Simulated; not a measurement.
# Vibrational spectrum of crystalline KMgF₃

KMgF₃ (space group Pm3̄m, No. 221), with a = 3.992 Å. Frequencies computed with PBEsol by density-functional perturbation theory on 4 × 4 × 4 wavevectors (a plane-wave cutoff of 420 eV and 8 × 8 × 8 k-points), at the computed lattice constants. The density of states is smoothed a little.

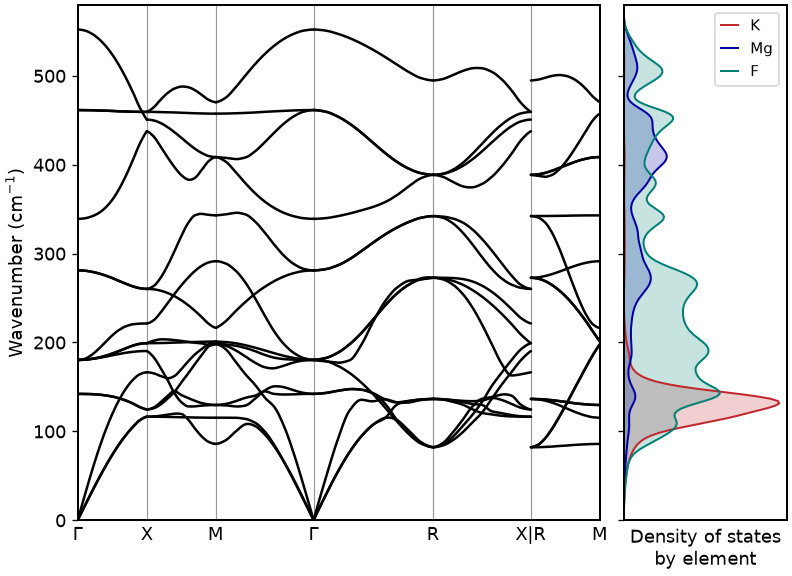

## Exercises

1. What is the highest frequency on the path, in cm⁻¹ and in meV?
2. How many atoms does the primitive cell hold, judging by the number of branches?
3. Which of the acoustic branches coincide along a line from Γ?
4. What do the slopes of the acoustic branches at Γ tell?

## Answers

1. 552 cm⁻¹, which is 68.4 meV.
2. Five: there are 15 branches, three for each atom.
3. Along Γ–X, for example, the two lowest branches coincide: they are the transverse acoustic pair, which reaches 116 cm⁻¹ at X.
4. The slopes of the acoustic branches next to Γ give speeds of sound towards X of 3.8 km/s for the two transverse waves and 6.6 km/s for the longitudinal one.

The LO–TO splitting is included. It puts the highest mode at Γ, approached from X, at 552 cm⁻¹; without it all modes there would lie at 461 cm⁻¹ or below.

Measured cost: 12 min on 4 threads of Arm Neoverse V1, shared host (DFPT phonons, PBEsol, KMgF3, 5 atoms, k-mesh 8×8×8, cutoff 420 eV, q-mesh 4×4×4).
